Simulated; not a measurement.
## H_i (bond centre, by F) in LiTaF6 (R-3), charge +1

How does the lattice of LiTaF6 (R-3) respond to H_i (bond centre, by F) at charge +1, and which states lie at the filling edge? The model is a cell of 64 host atoms with 1 H put in.

Method: plane-wave PAW DFT, PBEsol; relaxation and single points of a defect supercell at fixed charge in a uniform background.

### Step 1. Starting point

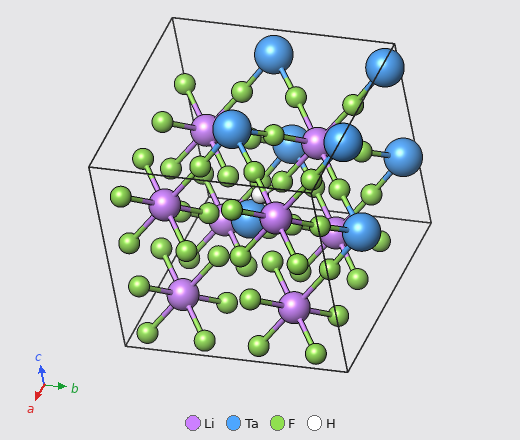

Start, viewed slightly off an axis; lithium purple, tantalum blue, fluorine green, hydrogen white.

The cell holds 65 atoms: 8 Li, 8 Ta, 48 F and 1 H. Cell: a = 11.134 Å, b = 11.134 Å, c = 11.134 Å, α = 60.0°, β = 60.0°, γ = 60.0°. It derives from LiTaF6 (space group R-3). Nearest the centre at fractional (0.439, 0.535, 0.588): H65 at 0.00 Å, F31 at 0.98 Å, Ta58 at 1.01 Å, F13 at 1.97 Å, F46 at 1.98 Å, F19 at 2.32 Å, F56 at 2.33 Å, F36 at 2.89 Å. The cell carries charge +1.

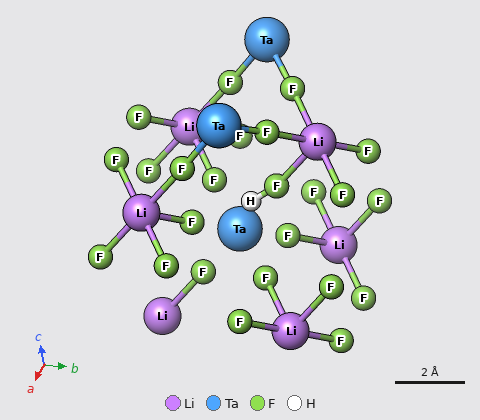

The atoms within 5 Å of the centre.

The host's dielectric constants go in as inputs: 2.05 for the electrons alone, 6.02 with the ions, from a response run on this crystal (DFPT, PBEsol) at that run's own cell.

The cell's shortest repeat is 11.1 Å.

### Step 2. Relaxing the atoms, PBEsol

Each atom starts 0.05 Å or so off its site in a random direction. Forces are taken at the zone centre alone. The cell holds 1 electron fewer than the neutral one, with a uniform background that keeps it neutral on the whole.

File qp1.relax_smeared/input.yaml:

```yaml
crystal:
  lattice:
    - [5.56337654, 3.21201698, 9.09339948]
    - [-5.56337654, 3.21201698, 9.09339948]
    - [0.0, -6.42403385, 9.09339952]
  atoms:
    - { symbol: Li, position: [0.25, 0.25, 0.25] }
    - { symbol: Ta, position: [0.0, 0.0, 0.0] }
    - { symbol: F, position: [0.37582076, 0.12111146, 0.38199118] }
    - { symbol: F, position: [0.12111146, 0.38199118, 0.37582076] }
    - { symbol: F, position: [0.38199118, 0.37582076, 0.12111146] }
    - { symbol: F, position: [0.12417924, 0.37888854, 0.11800882] }
    - { symbol: F, position: [0.37888854, 0.11800882, 0.12417924] }
    - { symbol: F, position: [0.11800882, 0.12417924, 0.37888854] }
    - { symbol: Li, position: [0.25, 0.25, 0.75] }
    - { symbol: Ta, position: [0.0, 0.0, 0.5] }
    - { symbol: F, position: [0.37582076, 0.12111146, 0.88199118] }
    - { symbol: F, position: [0.12111146, 0.38199118, 0.87582076] }
    - { symbol: F, position: [0.38199118, 0.37582076, 0.62111146] }
    - { symbol: F, position: [0.12417924, 0.37888854, 0.61800882] }
    - { symbol: F, position: [0.37888854, 0.11800882, 0.62417924] }
    - { symbol: F, position: [0.11800882, 0.12417924, 0.87888854] }
    - { symbol: Li, position: [0.25, 0.75, 0.25] }
    - { symbol: Ta, position: [0.0, 0.5, 0.0] }
    - { symbol: F, position: [0.37582076, 0.62111146, 0.38199118] }
    - { symbol: F, position: [0.12111146, 0.88199118, 0.37582076] }
    - { symbol: F, position: [0.38199118, 0.87582076, 0.12111146] }
    - { symbol: F, position: [0.12417924, 0.87888854, 0.11800882] }
    - { symbol: F, position: [0.37888854, 0.61800882, 0.12417924] }
    - { symbol: F, position: [0.11800882, 0.62417924, 0.37888854] }
    - { symbol: Li, position: [0.25, 0.75, 0.75] }
    - { symbol: Ta, position: [0.0, 0.5, 0.5] }
    - { symbol: F, position: [0.37582076, 0.62111146, 0.88199118] }
    - { symbol: F, position: [0.12111146, 0.88199118, 0.87582076] }
    - { symbol: F, position: [0.38199118, 0.87582076, 0.62111146] }
    - { symbol: F, position: [0.12417924, 0.87888854, 0.61800882] }
    - { symbol: F, position: [0.37888854, 0.61800882, 0.62417924] }
    - { symbol: F, position: [0.11800882, 0.62417924, 0.87888854] }
    - { symbol: Li, position: [0.75, 0.25, 0.25] }
    - { symbol: Ta, position: [0.5, 0.0, 0.0] }
    - { symbol: F, position: [0.87582076, 0.12111146, 0.38199118] }
    - { symbol: F, position: [0.62111146, 0.38199118, 0.37582076] }
    - { symbol: F, position: [0.88199118, 0.37582076, 0.12111146] }
    - { symbol: F, position: [0.62417924, 0.37888854, 0.11800882] }
    - { symbol: F, position: [0.87888854, 0.11800882, 0.12417924] }
    - { symbol: F, position: [0.61800882, 0.12417924, 0.37888854] }
    - { symbol: Li, position: [0.75, 0.25, 0.75] }
    - { symbol: Ta, position: [0.5, 0.0, 0.5] }
    - { symbol: F, position: [0.87582076, 0.12111146, 0.88199118] }
    - { symbol: F, position: [0.62111146, 0.38199118, 0.87582076] }
    - { symbol: F, position: [0.88199118, 0.37582076, 0.62111146] }
    - { symbol: F, position: [0.62417924, 0.37888854, 0.61800882] }
    - { symbol: F, position: [0.87888854, 0.11800882, 0.62417924] }
    - { symbol: F, position: [0.61800882, 0.12417924, 0.87888854] }
    - { symbol: Li, position: [0.75, 0.75, 0.25] }
    - { symbol: Ta, position: [0.5, 0.5, 0.0] }
    - { symbol: F, position: [0.87582076, 0.62111146, 0.38199118] }
    - { symbol: F, position: [0.62111146, 0.88199118, 0.37582076] }
    - { symbol: F, position: [0.88199118, 0.87582076, 0.12111146] }
    - { symbol: F, position: [0.62417924, 0.87888854, 0.11800882] }
    - { symbol: F, position: [0.87888854, 0.61800882, 0.12417924] }
    - { symbol: F, position: [0.61800882, 0.62417924, 0.37888854] }
    - { symbol: Li, position: [0.75, 0.75, 0.75] }
    - { symbol: Ta, position: [0.5, 0.5, 0.5] }
    - { symbol: F, position: [0.87582076, 0.62111146, 0.88199118] }
    - { symbol: F, position: [0.62111146, 0.88199118, 0.87582076] }
    - { symbol: F, position: [0.88199118, 0.87582076, 0.62111146] }
    - { symbol: F, position: [0.62417924, 0.87888854, 0.61800882] }
    - { symbol: F, position: [0.87888854, 0.61800882, 0.62417924] }
    - { symbol: F, position: [0.61800882, 0.62417924, 0.87888854] }
    - { symbol: H, position: [0.438652, 0.534757, 0.587582] }
  host:
    repeats: [2, 2, 2]
    atoms:
      - { symbol: Li, position: [0.5, 0.5, 0.5] }
      - { symbol: Ta, position: [0.0, 0.0, 0.0] }
      # ... 6 more atoms of the perfect host
total_charge: 1
basis:
  ecutwfc: 420
  xc_grid: 2
hamiltonian:
  xc: pbesol
kpoints:
  mp_grid: { grid: [1, 1, 1] }
scf:
  occupations: { method: fermi_dirac, width: 0.01 }
  max_iter: 60
output:
  forces: true
  charged_corrections:
    epsilon: 2.05
    static_epsilon: 6.02
    defect_position: [0.438652, 0.534757, 0.587582]
relax:
  f_tol: 0.01
  max_steps: 80
  random_displacement: { amplitude: 0.05, seed: 8859 }
checkpoint:
  write: "../qp1.relax_smeared.run"
  compress: false
  write_wavefunctions: true
  write_every: 100000
```

Command:

```bash
$ dft run input.yaml --threads 4 --pin off --max-ram 7536MiB --backend cpu --events-out ev --progress --plain --runs-dir out
```

Numbers of over 12 decimals in the logs are rounded to 6 here.

The log of the run:

```text
[... repeated set-up lines and file paths are left out, and long positions are rounded to six places ...]
Engine: dft, aarch64-unknown-linux-gnu
Pseudopotentials: kind: paw
Pseudopotential: Li, paw, valence charge 3, recommended cutoff 420 eV (normal), Li.paw
Pseudopotential: Ta, paw, valence charge 13, recommended cutoff 420 eV (normal), Ta.paw
Pseudopotential: F, paw, valence charge 7, recommended cutoff 420 eV (normal), F.paw
Pseudopotential: H, paw, valence charge 1, recommended cutoff 420 eV (normal), H.paw
Functional definition: PBEsol
  exchange = pbesol_x
  correlation = pbesol_c
Crystal: 65 atoms, lattice volume = 974.976 Å³
Basis set: ecut = 420 eV, 19063 PW (Γ), exchange–correlation on 150×150×150 points (8 copies of the dense FFT grid, shifted against one another)
Bands: 297, of which v1, the nominal top of the filled ones, is band 232 counted from 1 (231 counted from 0)
Symmetry: 1 space group operations
k-points: 1
Non-local potential: Li, projectors of the file, l = 0: 3, l = 1: 2, l = 2: 1
Non-local potential: Ta, projectors of the file, l = 0: 3, l = 1: 2, l = 2: 2, l = 3: 1
Non-local potential: F, projectors of the file, l = 0: 2, l = 1: 2, l = 2: 1
Non-local potential: H, projectors of the file, l = 0: 2, l = 1: 1
PAW form: soft (Blöchl's): semilocal exchange-correlation on the pseudo side does not see the compensation charge
PAW frozen core: Ta, regenerated for the run's functional, and the local potential with it (the file was generated under x = pbe(κ = 0.804, μ = 0.219515), c = pbe(β = 0.066725))
PAW frozen core: F, regenerated for the run's functional, and the local potential with it (the file was generated under x = pbe(κ = 0.804, μ = 0.219515), c = pbe(β = 0.066725))
PAW one-centre angular grid: Li, 110 points (default); XC on 64 Gauss nodes
PAW one-centre angular grid: Ta, 590 points (default); XC on 64 Gauss nodes
PAW one-centre angular grid: F, 110 points (default); XC on 64 Gauss nodes
PAW one-centre angular grid: H, 110 points (default); XC on 64 Gauss nodes
Initial density: superposition of atomic densities (neutral atoms scaled as one to the charged cell's electrons: chi_scale 0, normalization atom), corrected by the library's trained network
Initial wavefunctions: pseudopotential atomic-orbital guess
Functional: x = pbesol(κ = 0.804, μ = 0.123457), c = pbesol(β = 0.046)
SCF iter   1: F=—  HF=-118574.311589 eV  |F-HF|=—  |Δ(HF+E_count)|=         —  Δρ=1.37e-2  dr2=2.55e0  ethr=1.77e-3  ⟨swp⟩=6.0  Hψ=1066  notcnv=0  defer=41
preconditioner: auto → Resta (q_TF=auto, 2.411 Å⁻¹)  ε∞=3.2  [insulator: Δε(μ)=3.497 eV  Ē_g=15.560 eV  σ=0.010 eV  W_gap=1.00  n_scr=258 (ndim 8)  ℏωp=23.3 eV  f_vac=0.283  D(μ)=0.00/eV (n_scr^D=0)  ε∞_Penn≈3.2]
SCF iter   2: F=—  HF=-118573.592290 eV  |F-HF|=—  |Δ(HF+E_count)|=   7.19e-1  Δρ=6.06e-3  dr2=6.34e-1  ethr=5.49e-4  ⟨swp⟩=3.0  Hψ=541  notcnv=0  defer=60
SCF iter   3: F=—  HF=-118573.386732 eV  |F-HF|=—  |Δ(HF+E_count)|=   2.06e-1  Δρ=3.77e-3  dr2=2.48e-1  ethr=1.37e-4  ⟨swp⟩=5.0  Hψ=806  notcnv=0  defer=61
SCF iter   4: F=—  HF=-118573.292597 eV  |F-HF|=—  |Δ(HF+E_count)|=   9.41e-2  Δρ=1.79e-3  dr2=5.21e-2  ethr=5.35e-5  ⟨swp⟩=3.0  Hψ=541  notcnv=0  defer=61
SCF iter   5: F=—  HF=-118573.274295 eV  |F-HF|=—  |Δ(HF+E_count)|=   1.83e-2  Δρ=1.70e-3  dr2=2.33e-2  ethr=1.12e-5  ⟨swp⟩=3.0  Hψ=436  notcnv=0  defer=61
SCF iter   6: F=—  HF=-118573.268619 eV  |F-HF|=—  |Δ(HF+E_count)|=   5.68e-3  Δρ=3.61e-4  dr2=1.20e-3  ethr=5.02e-6  ⟨swp⟩=3.0  Hψ=542  notcnv=0  defer=61
SCF iter   7: F=—  HF=-118573.271156 eV  |F-HF|=—  |Δ(HF+E_count)|=   2.54e-3  Δρ=2.51e-4  dr2=4.91e-4  ethr=2.59e-7  ⟨swp⟩=2.0  Hψ=456  notcnv=0  defer=61
SCF iter   8: F=—  HF=-118573.271107 eV  |F-HF|=—  |Δ(HF+E_count)|=   4.89e-5  Δρ=6.82e-5  dr2=3.60e-5  ethr=1.06e-7  ⟨swp⟩=2.0  Hψ=430  notcnv=0  defer=61
SCF iter   9: F=—  HF=-118573.271144 eV  |F-HF|=—  |Δ(HF+E_count)|=   3.70e-5  Δρ=2.47e-5  dr2=5.45e-6  ethr=7.76e-9  ⟨swp⟩=2.0  Hψ=414  notcnv=0  defer=61
SCF iter  10: F=—  HF=-118573.271148 eV  |F-HF|=—  |Δ(HF+E_count)|=   3.29e-6  Δρ=2.02e-5  dr2=2.75e-6  ethr=5.39e-10  ⟨swp⟩=4.0  Hψ=899  notcnv=0
SCF iter  11: F=-118573.271148 eV  HF=-118573.271148 eV  |F-HF|=1.12e-7  |Δ(HF+E_count)|=   1.47e-7  Δρ=3.26e-6  dr2=1.01e-7  ethr=5.39e-10  ⟨swp⟩=4.0  Hψ=758  notcnv=0
SCF 1 converged in 11 iterations: F = -118573.271148 eV  dr2 = 1.01e-7
  greatest PAW one-centre occupation: 1.000 electrons in one spin orbital (limit 2), on the Ta atom at site 33 (counted from 0), in its partial waves of l = 0
relax step   1: F+E_penalty+E_count = -118573.27114800 eV  Δ(F+E_penalty+E_count) = +0.000e0 eV  max|allowed force component| = 2.892e1 eV/Å  Δτ_max = 0.0000 Å  (11 SCF iters, dr2 threshold 2.50e-6 eV, accepted)
[... the SCF cycles and remarks between the steps are left out from here to the last step ...]
relax step   2: F+E_penalty+E_count = -118582.79431558 eV  Δ(F+E_penalty+E_count) = -9.523e0 eV  max|allowed force component| = 9.872e0 eV/Å  Δτ_max = 0.1989 Å  (6 SCF iters, dr2 threshold 1.00e-4 eV, accepted)
relax step   3: F+E_penalty+E_count = -118586.18619935 eV  Δ(F+E_penalty+E_count) = -3.392e0 eV  max|allowed force component| = 4.651e0 eV/Å  Δτ_max = 0.1984 Å  (6 SCF iters, dr2 threshold 1.00e-4 eV, accepted)
relax step   4: F+E_penalty+E_count = -118587.39256203 eV  Δ(F+E_penalty+E_count) = -1.206e0 eV  max|allowed force component| = 2.370e0 eV/Å  Δτ_max = 0.1949 Å  (6 SCF iters, dr2 threshold 1.00e-4 eV, accepted)
relax step   5: F+E_penalty+E_count = -118587.99063880 eV  Δ(F+E_penalty+E_count) = -5.981e-1 eV  max|allowed force component| = 1.854e0 eV/Å  Δτ_max = 0.1950 Å  (6 SCF iters, dr2 threshold 1.00e-4 eV, accepted)
relax step   6: F+E_penalty+E_count = -118588.32482561 eV  Δ(F+E_penalty+E_count) = -3.342e-1 eV  max|allowed force component| = 1.227e0 eV/Å  Δτ_max = 0.1948 Å  (6 SCF iters, dr2 threshold 1.00e-4 eV, accepted)
relax step   7: F+E_penalty+E_count = -118588.50438634 eV  Δ(F+E_penalty+E_count) = -1.796e-1 eV  max|allowed force component| = 8.272e-1 eV/Å  Δτ_max = 0.1949 Å  (6 SCF iters, dr2 threshold 1.00e-4 eV, accepted)
relax step   8: F+E_penalty+E_count = -118588.63502843 eV  Δ(F+E_penalty+E_count) = -1.306e-1 eV  max|allowed force component| = 5.968e-1 eV/Å  Δτ_max = 0.2000 Å  (6 SCF iters, dr2 threshold 1.00e-4 eV, accepted)
relax step   9: F+E_penalty+E_count = -118588.75599723 eV  Δ(F+E_penalty+E_count) = -1.210e-1 eV  max|allowed force component| = 7.005e-1 eV/Å  Δτ_max = 0.2000 Å  (5 SCF iters, dr2 threshold 1.00e-4 eV, accepted)
[...]
relax step  16: F+E_penalty+E_count = -118589.17249722 eV  Δ(F+E_penalty+E_count) = -1.965e-3 eV  max|allowed force component| = 4.683e-2 eV/Å  Δτ_max = 0.0443 Å  (5 SCF iters, dr2 threshold 3.45e-6 eV, accepted)
relax step  17: F+E_penalty+E_count = -118589.17498699 eV  Δ(F+E_penalty+E_count) = -2.490e-3 eV  max|allowed force component| = 1.449e-1 eV/Å  Δτ_max = 0.1971 Å  (8 SCF iters, dr2 threshold 4.90e-7 eV, accepted)
relax step  18: F+E_penalty+E_count = -118589.17924695 eV  Δ(F+E_penalty+E_count) = -4.260e-3 eV  max|allowed force component| = 4.798e-2 eV/Å  Δτ_max = 0.0918 Å  (6 SCF iters, dr2 threshold 4.69e-6 eV, accepted)
relax step  19: F+E_penalty+E_count = -118589.18149083 eV  Δ(F+E_penalty+E_count) = -2.244e-3 eV  max|allowed force component| = 7.029e-2 eV/Å  Δτ_max = 0.0594 Å  (7 SCF iters, dr2 threshold 2.52e-7 eV, accepted)
relax step  20: F+E_penalty+E_count = -118589.18347179 eV  Δ(F+E_penalty+E_count) = -1.981e-3 eV  max|allowed force component| = 6.388e-2 eV/Å  Δτ_max = 0.0515 Å  (7 SCF iters, dr2 threshold 5.42e-7 eV, accepted)
relax step  21: F+E_penalty+E_count = -118589.18463942 eV  Δ(F+E_penalty+E_count) = -1.168e-3 eV  max|allowed force component| = 3.366e-2 eV/Å  Δτ_max = 0.0122 Å  (5 SCF iters, dr2 threshold 3.37e-6 eV, accepted)
relax step  22: F+E_penalty+E_count = -118589.18552566 eV  Δ(F+E_penalty+E_count) = -8.862e-4 eV  max|allowed force component| = 3.641e-2 eV/Å  Δτ_max = 0.0138 Å  (7 SCF iters, dr2 threshold 3.15e-7 eV, accepted)
relax step  23: F+E_penalty+E_count = -118589.18627778 eV  Δ(F+E_penalty+E_count) = -7.521e-4 eV  max|allowed force component| = 3.489e-2 eV/Å  Δτ_max = 0.0204 Å  (7 SCF iters, dr2 threshold 3.68e-7 eV, accepted)
relax step  24: F+E_penalty+E_count = -118589.18704502 eV  Δ(F+E_penalty+E_count) = -7.672e-4 eV  max|allowed force component| = 1.955e-2 eV/Å  Δτ_max = 0.0191 Å  (6 SCF iters, dr2 threshold 1.12e-6 eV, accepted)
relax step  25: F+E_penalty+E_count = -118589.18732337 eV  Δ(F+E_penalty+E_count) = -2.784e-4 eV  max|allowed force component| = 4.381e-2 eV/Å  Δτ_max = 0.0173 Å  (7 SCF iters, dr2 threshold 1.20e-7 eV, accepted)
relax step  26: F+E_penalty+E_count = -118589.18753179 eV  Δ(F+E_penalty+E_count) = -2.084e-4 eV  max|allowed force component| = 2.061e-2 eV/Å  Δτ_max = 0.0069 Å  (5 SCF iters, dr2 threshold 6.03e-7 eV, accepted)
SCF iter   1: F=—  HF=-118589.185788 eV  |F-HF|=—  |Δ(HF+E_count)|=         —  Δρ=4.47e-4  dr2=6.92e-4  ethr=2.38e-6  ⟨swp⟩=6.0  Hψ=812  notcnv=0  defer=57
SCF iter   2: F=—  HF=-118589.185744 eV  |F-HF|=—  |Δ(HF+E_count)|=   4.42e-5  Δρ=2.25e-4  dr2=1.62e-4  ethr=1.49e-7  ⟨swp⟩=2.0  Hψ=509  notcnv=0  defer=57
SCF iter   3: F=—  HF=-118589.185794 eV  |F-HF|=—  |Δ(HF+E_count)|=   5.05e-5  Δρ=8.75e-5  dr2=4.89e-5  ethr=3.49e-8  ⟨swp⟩=2.0  Hψ=450  notcnv=0  defer=57
SCF iter   4: F=—  HF=-118589.187694 eV  |F-HF|=—  |Δ(HF+E_count)|=   1.90e-3  Δρ=1.61e-5  dr2=2.69e-6  ethr=1.05e-8  ⟨swp⟩=2.0  Hψ=459  notcnv=0  defer=57
SCF iter   5: F=—  HF=-118589.187694 eV  |F-HF|=—  |Δ(HF+E_count)|=   2.32e-7  Δρ=7.68e-6  dr2=4.83e-7  ethr=5.81e-10  ⟨swp⟩=2.0  Hψ=451  notcnv=0  defer=57
SCF iter   6: F=—  HF=-118589.187694 eV  |F-HF|=—  |Δ(HF+E_count)|=   2.56e-8  Δρ=3.28e-6  dr2=1.02e-7  ethr=2.16e-11  ⟨swp⟩=5.0  Hψ=1004  notcnv=0
SCF iter   7: F=-118589.187694 eV  HF=-118589.187694 eV  |F-HF|=5.15e-9  |Δ(HF+E_count)|=   3.90e-9  Δρ=1.22e-6  dr2=1.61e-8  ethr=2.16e-11  ⟨swp⟩=4.0  Hψ=809  notcnv=0
SCF 27 converged in 7 iterations: F = -118589.187694 eV  dr2 = 1.61e-8
relax step  27: F+E_penalty+E_count = -118589.18769418 eV  Δ(F+E_penalty+E_count) = -1.624e-4 eV  max|allowed force component| = 7.065e-3 eV/Å  Δτ_max = 0.0093 Å  (7 SCF iters, accepted)
NSCF: frozen V_eff on 1 k-points
the band table was solved once a step of the walk had ended and its energy, with any forces and stress, was formed, with the checks that follow a solve (1108 applications of the Hamiltonian). They found nothing against the state; [...]
SCF converged after 7 iterations
Free energy (F): -118589.187694 eV
Harris-Foulkes:  -118589.187694 eV  (|F-HF|=5.15e-9)
Internal energy: -118589.187694 eV  (E = F + TS)
E sigma→0 (E₀):  -118589.187694 eV
Fermi energy:    2.122147 eV
--- Per-component energies (eV) ---
  E_band       = -6079.581618
  E_kinetic    = 12932.410323
  E_local      = -47578.438155  (includes V_loc(G=0)·N_el)
  E_nonlocal   = 3410.377926
  E_hartree    = 17946.571251
  E_xc         = -5563.235590
  E_vxc        = -6563.983833  (∫ρ·V_xc dr)
  E_paw        = -75632.558883  (= ΣΔE_a)
  E_vpaw       = -4173.186989  (= ΣTr[D̂ρ^β])
  E_aug_tail   = 0.098489  (compensation charges beyond the density's cutoff)
  E_ewald      = -24108.159475
  E_core_change = 3.746418  (= ΣΔE_core)
  E_smearing   = -0.000000  (= −TS)
  E_closure    = 0.000000  (closes the sum)
  E_deformation_potential = 9.866032  (in the stress; not in F)
  Σ components = -118589.187694   (vs F -118589.187694, Δ=0.00e0)
--- Forces (eV/Å), atoms counted from 1 ---
  atom   1  Li    -0.00024430     0.00097633     0.00054939
  atom   2  Ta    -0.00009019    -0.00011888     0.00012074
  [... 10 atoms left out ...]
  atom  13  F     -0.00023020    -0.00210668    -0.00013848
  [... 5 atoms left out ...]
  atom  19  F      0.00102504    -0.00044492     0.00095661
  [... 5 atoms left out ...]
  atom  25  Li    -0.00001961    -0.00477736     0.00091125
  [... 5 atoms left out ...]
  atom  31  F     -0.00398534     0.00008164    -0.00050712
  atom  32  F      0.00041204     0.00007285     0.00035257
  [... 3 atoms left out ...]
  atom  36  F     -0.00028229    -0.00056051     0.00071466
  [... 9 atoms left out ...]
  atom  46  F      0.00019478     0.00074455    -0.00067160
  [... 9 atoms left out ...]
  atom  56  F     -0.00079016     0.00093163     0.00172084
  [... 1 atom left out ...]
  atom  58  Ta     0.00451360     0.00448621    -0.00706493
  [... 6 atoms left out ...]
  atom  65  H     -0.00223244    -0.00340311     0.00379967
  max |Σ_I F_I| component: 2.00e-5 eV/Å
--- Charged-cell corrections in eV (Makov–Payne, q = +1.000 e, ε = 6.020) ---
  F (periodic)     = -118589.187694  (uncorrected; the corrections below are reported, never added to it)
  E_corr1          = +0.348364  (monopole, q²α_M/2εL)
  F Makov-Payne    = -118588.839330  (F + E_corr1; no measured alignment; for a localised charge, not one spread in a band: unchecked)
  no potential alignment in this run, which stands beside a crystal: run the host's input off dft write-host-input, and read the two finished runs by dft place-levels (neither reads a slab, a wire or a sheet, whose cell leaves a vacuum)
--- Band table (eV) ---
  k-point 0: bands = ["-67.5753", "-67.4594", "-67.0844", "-67.0528", [... 289 left out ...] "12.3232", "12.3338", "12.3525", "12.4500"]
--- Relaxed structure (27 steps of the walk, 27 accepted, 0 SCFs on fresh bases) ---
  F+E_penalty+E_count = -118589.18769418 eV   max|allowed force component| = 7.065e-3 eV/Å
  atoms:
    - { symbol: Li, position: [0.247415, 0.247270, 0.247247] }
    - { symbol: Ta, position: [-0.004519, 0.004247, 0.002108] }
    [... 10 atoms left out ...]
    - { symbol: F, position: [0.397200, 0.362780, 0.623233] }
    [... 5 atoms left out ...]
    - { symbol: F, position: [0.379440, 0.613926, 0.399980] }
    [... 5 atoms left out ...]
    - { symbol: Li, position: [0.208644, 0.794260, 0.750438] }
    [... 5 atoms left out ...]
    - { symbol: F, position: [0.385467, 0.600812, 0.646856] }
    - { symbol: F, position: [0.109522, 0.639952, 0.873613] }
    [... 3 atoms left out ...]
    - { symbol: F, position: [0.642556, 0.369005, 0.378738] }
    [... 9 atoms left out ...]
    - { symbol: F, position: [0.622199, 0.381734, 0.632780] }
    [... 9 atoms left out ...]
    - { symbol: F, position: [0.619295, 0.618923, 0.390577] }
    [... 1 atom left out ...]
    - { symbol: Ta, position: [0.516357, 0.483496, 0.499823] }
    [... 6 atoms left out ...]
    - { symbol: H, position: [0.408233, 0.577701, 0.744749] }
```

The job ended after 5 min (4 threads of Arm Neoverse N1, shared host; peak memory 1.3 GiB).

(Continued in part 2 of 2.)

[Logs are printed without paths, hosts, clocks, repeated set-up lines and the standing remarks that a program may print on its own settings, such as how far it seeks lower states.]

[Hosts, paths, dates, database ids (printed as entryN), source tags and the programs' standing remarks are cut or masked in the printed files.]

[A defect's name tells the site on which it was built; relaxed atoms can leave that site.]

[For some hosts the program warned that the k-mesh of the response run may be too coarse for force constants and the static dielectric constant; such warnings are not shown here.]
